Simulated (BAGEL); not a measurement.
# HF/3-21G (density fitting with qzvpp-jkfit) run of C4H4O (SMILES c1ccoc1)

What is the energy change on altering one bond length of C4H4O at HF/3-21G (density fitting with qzvpp-jkfit)? 

The calculation is run with BAGEL 1.2.2.

2 further runs of the same task are left out: 2 set aside as unsound or not needed.

**What was measured.**

NIST CCCBDB quotes, for the gas: dipole moment 0.66 D.

The results are compared with them further down.

## 1. Starting point

C4H4O has 9 atoms, charge 0, and is taken as a singlet. SMILES: `c1ccoc1`. The shape is that of a PBE0-D4/def2-TZVP optimisation.

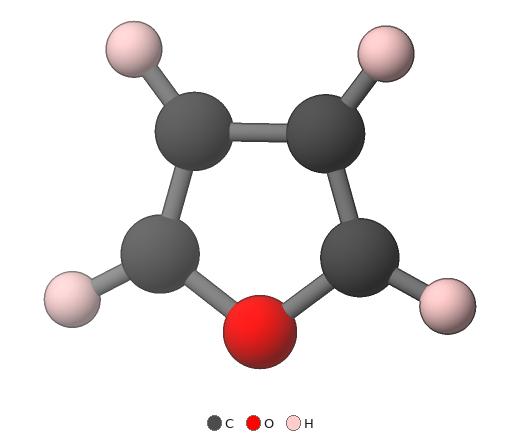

Viewed from a chosen angle; carbon dark grey, oxygen red, hydrogen pink.

## 2. The energy at HF/3-21G (density fitting with qzvpp-jkfit)

calc.json reads:

```json
{ "bagel" : [

{
  "title" : "molecule",
  "basis" : "3-21g",
  "df_basis" : "qzvpp-jkfit",
  "angstrom" : true,
  "geometry" : [
    { "atom" : "C", "xyz" : [    0.281100,    0.977400,   -0.084000 ] },
    { "atom" : "C", "xyz" : [    0.817600,   -0.248800,   -0.579600 ] },
    { "atom" : "C", "xyz" : [   -0.000500,   -1.224800,   -0.122600 ] },
    { "atom" : "O", "xyz" : [   -1.001000,   -0.697400,    0.616400 ] },
    { "atom" : "C", "xyz" : [   -0.817300,    0.641100,    0.630900 ] },
    { "atom" : "H", "xyz" : [    0.663600,    1.973100,   -0.240900 ] },
    { "atom" : "H", "xyz" : [    1.694300,   -0.382300,   -1.192800 ] },
    { "atom" : "H", "xyz" : [   -0.006600,   -2.296600,   -0.230700 ] },
    { "atom" : "H", "xyz" : [   -1.542600,    1.212000,    1.186300 ] }
  ]
},
{ "title" : "hf", "charge" : 0 },
{ "title" : "print", "file" : "orbitals.molden", "orbitals" : true }

]}
```

Launch:

```
$ BAGEL_NUM_THREADS=1 BAGEL calc.json > calc.out
```

The log of the run:

```text
* using 1 threads per process

  ===============================================================
  ===============================================================

  *** Geometry ***

  { "atom" : "C", "xyz" : [      0.531202,      1.847018,     -0.158737 ] },
  { "atom" : "C", "xyz" : [      1.545040,     -0.470164,     -1.095285 ] },
  { "atom" : "C", "xyz" : [     -0.000945,     -2.314537,     -0.231680 ] },
  { "atom" : "O", "xyz" : [     -1.891616,     -1.317895,      1.164827 ] },
  { "atom" : "C", "xyz" : [     -1.544473,      1.211503,      1.192228 ] },
  { "atom" : "H", "xyz" : [      1.254022,      3.728619,     -0.455235 ] },
  { "atom" : "H", "xyz" : [      3.201763,     -0.722442,     -2.254065 ] },
  { "atom" : "H", "xyz" : [     -0.012472,     -4.339945,     -0.435960 ] },
  { "atom" : "H", "xyz" : [     -2.915092,      2.290348,      2.241782 ] },

  Number of auxiliary basis functions:      449

  Since a DF basis is specified, we compute 2- and 3-index integrals:
    o Being stored without compression. Storage requirement is 0.010 GB

  Number of basis functions:       53
  Number of electrons      :       36

    * METHOD: MOLECULE                             0.13

  *** RHF ***

  === Nuclear Repulsion ===
   161.7916438937

      * DIIS with orbital gradients will be used.

  === RHF iteration (3-21g) ===
      0       -227.26962971          0.01715184           0.03
      1       -227.33767076          0.00670443           0.03
      2       -227.34599475          0.00217448           0.03
      3       -227.34711068          0.00024278           0.03
      4       -227.34713160          0.00009088           0.03
      5       -227.34713415          0.00003062           0.03
      6       -227.34713447          0.00001544           0.03
      7       -227.34713456          0.00000301           0.03
      8       -227.34713456          0.00000094           0.03
      9       -227.34713456          0.00000042           0.03
     10       -227.34713456          0.00000016           0.03
     11       -227.34713456          0.00000005           0.03
     12       -227.34713456          0.00000002           0.03
     13       -227.34713456          0.00000001           0.03
    * SCF iteration converged.

    * Permanent dipole moment:
           (   -0.280935,    -0.192444,     0.171899) a.u.

    * METHOD: HF                                   0.47

    * METHOD: PRINT                                0.00

  ===============================================================
```

Run time: 0.76 s. Hardware: 1 thread of Arm Neoverse V2, shared host.

## 3. The distorted shape at the same level

input.json reads:

```json
{ "bagel": [

{
  "title": "molecule",
  "basis": "3-21g",
  "df_basis": "qzvpp-jkfit",
  "angstrom": true,
  "geometry": [
    { "atom": "C", "xyz": [       0.643772,       0.691933,      -0.361717 ] },
    { "atom": "C", "xyz": [       1.180272,      -0.534267,      -0.857317 ] },
    { "atom": "C", "xyz": [       0.362172,      -1.510267,      -0.400317 ] },
    { "atom": "O", "xyz": [      -0.638328,      -0.982867,       0.338683 ] },
    { "atom": "C", "xyz": [      -0.454628,       0.355633,       0.353183 ] },
    { "atom": "H", "xyz": [       1.026272,       1.687633,      -0.518617 ] },
    { "atom": "H", "xyz": [       2.056972,      -0.667767,      -1.470517 ] },
    { "atom": "H", "xyz": [       0.356072,      -2.582067,      -0.508417 ] },
    { "atom": "H", "xyz": [      -1.542600,       1.212000,       1.186300 ] }
  ]
},

{ "title": "hf" },

{ "title": "print", "file": "orbitals.molden", "orbitals": true }

]}
```

Launch:

```
$ BAGEL_NUM_THREADS=1 BAGEL input.json > input.out
```

The log of the run:

```text
* using 1 threads per process

  ===============================================================
  ===============================================================

  *** Geometry ***

  { "atom" : "C", "xyz" : [      1.216553,      1.307564,     -0.683546 ] },
  { "atom" : "C", "xyz" : [      2.230391,     -1.009618,     -1.620094 ] },
  { "atom" : "C", "xyz" : [      0.684406,     -2.853991,     -0.756489 ] },
  { "atom" : "O", "xyz" : [     -1.206265,     -1.857349,      0.640018 ] },
  { "atom" : "C", "xyz" : [     -0.859122,      0.672049,      0.667419 ] },
  { "atom" : "H", "xyz" : [      1.939373,      3.189164,     -0.980044 ] },
  { "atom" : "H", "xyz" : [      3.887114,     -1.261897,     -2.778874 ] },
  { "atom" : "H", "xyz" : [      0.672879,     -4.879399,     -0.960769 ] },
  { "atom" : "H", "xyz" : [     -2.915092,      2.290348,      2.241782 ] },

  Number of auxiliary basis functions:      449

  Since a DF basis is specified, we compute 2- and 3-index integrals:
    o Being stored without compression. Storage requirement is 0.010 GB

  Number of basis functions:       53
  Number of electrons      :       36

    * METHOD: MOLECULE                             0.13

  *** RHF ***

  === Nuclear Repulsion ===
   159.8547914405

      * DIIS with orbital gradients will be used.

  === RHF iteration (3-21g) ===
      0       -227.16641757          0.01766566           0.03
      1       -227.23998578          0.00747986           0.03
      2       -227.25059133          0.00223218           0.03
      3       -227.25198769          0.00035504           0.03
      4       -227.25203623          0.00011673           0.03
      5       -227.25204514          0.00004767           0.03
      6       -227.25204633          0.00001922           0.03
      7       -227.25204660          0.00000915           0.03
      8       -227.25204666          0.00000221           0.03
      9       -227.25204666          0.00000108           0.03
     10       -227.25204666          0.00000037           0.03
     11       -227.25204666          0.00000011           0.03
     12       -227.25204666          0.00000004           0.03
     13       -227.25204666          0.00000002           0.03
     14       -227.25204666          0.00000001           0.03
    * SCF iteration converged.

    * Permanent dipole moment:
           (   -0.322094,    -0.155171,     0.203893) a.u.

    * METHOD: HF                                   0.51

    * METHOD: PRINT                                0.00

  ===============================================================
```

Run time: 0.8 s. Hardware: 1 thread of Arm Neoverse V2, shared host.

## 4. Results

Level: HF/3-21G (density fitting with qzvpp-jkfit).

```
                                                         quantity          value
                                        first shape: total energy  -227.34713 Eh
                                       first shape: dipole moment         0.97 D
                                         first shape: HOMO energy       -8.86 eV
                                         first shape: LUMO energy        4.72 eV
                                       first shape: HOMO–LUMO gap       13.58 eV
                                    distorted shape: total energy  -227.25205 Eh
                                   distorted shape: dipole moment         1.05 D
                                     distorted shape: HOMO energy       -8.95 eV
                                     distorted shape: LUMO energy        3.92 eV
                                   distorted shape: HOMO–LUMO gap       12.87 eV
energy change with the C5–H9 bond stretched from 1.077 to 1.616 Å       2.587 eV
```

What this shows: With the C5–H9 bond stretched from 1.077 to 1.616 Å the energy rises by 2.59 eV (250 kJ/mol). The first shape isn't relaxed at this level, so the change isn't measured from a minimum. The measured dipole moment is 0.66 D (NIST CCCBDB); the computed value is 0.31 D (47 %) too high.
